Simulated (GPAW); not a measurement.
Two runs on HgS (P3_221).

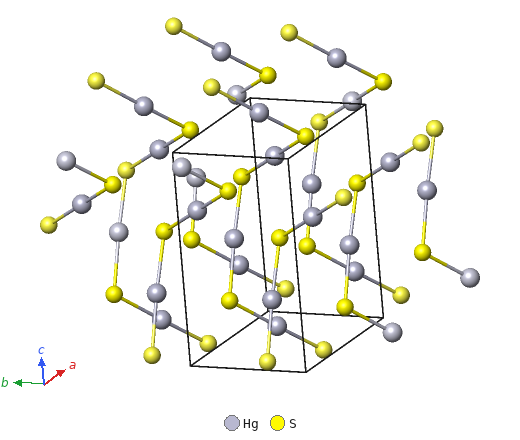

The structure (mercury light grey, sulfur yellow). 2×2×1 cells are drawn. Some periodic images of atoms are drawn too.

```xyz
6
Lattice="4.4307 0.0000 0.0000 -2.2154 3.8371 0.0000 0.0000 0.0000 9.7456" Properties=species:S:1:pos:R:3 pbc="T T T"
Hg    1.0702    0.0000    6.4971
Hg    1.6802    2.9103    0.0000
Hg   -0.5351    0.9269    3.2485
S     2.4080    0.0000    1.6243
S     1.0113    1.7517    4.8728
S    -1.2040    2.0854    8.1213
```

The cell and positions are those that the Materials Project relaxed with its own functionals (PBE, PBE+U or r2SCAN), kept fixed. Spin-orbit coupling is left out unless a run names it.

The first (GPAW, G0W0 on PBE, PAW, 3×3×2 mesh, 174 bands, screening to 60 eV, Godby-Needs plasmon pole) moved the gap on the mesh from 1.71 eV to 2.75 eV.

Question: What gap does the second give (GPAW, G0W0 on PBE, PAW, 3×3×2 mesh, 174 bands, screening to 60 eV, full frequency, Hilbert transform)?

2.71 eV, that is −0.04 eV from the first. These two treatments agree here; that need not hold for other pole counts or grids.

These stock PAW sets were not made for GW.

In the G0W0 run levels were corrected at 2 k points alone, so a gap called «on the mesh» is the least over those, and an edge elsewhere would be missed.

Wall times in the study that this comes from, which may hold more runs than are used here (GPAW, PBE, HgS, 6 atoms, cutoff 450 eV), all on 4 MPI ranks of Arm Neoverse V1, shared host:

| run | k-mesh | bands | screening cutoff | frequencies | wall time |
| --- | --- | --- | --- | --- | --- |
| SCF | 6×6×4 | – | – | – | 57 s |
| states at fixed density | 3×3×2 | 386 | – | – | 98 s |
| G0W0 | 3×3×2 | 174 | 60 eV | plasmon pole | 75 s |
| G0W0 | 3×3×2 | 174 | 60 eV | full frequency | 2.2 min |

Each time is that of one step. Some steps read the files of earlier runs, which need not all be listed here.

[Paths, hosts, dates, memory and timing lines, banners, echoed tables and standing remarks are left out of the program output.]

[Logs are printed without paths, hosts, clocks, repeated set-up lines and the standing remarks that a program may print on its own settings, such as how far it seeks lower states.]

[Runs of the session that timed out or met a known fault of the program may be left out.]

[Hosts, paths, dates, database ids (printed as entryN), source tags and the programs' standing remarks are cut or masked in the printed files.]
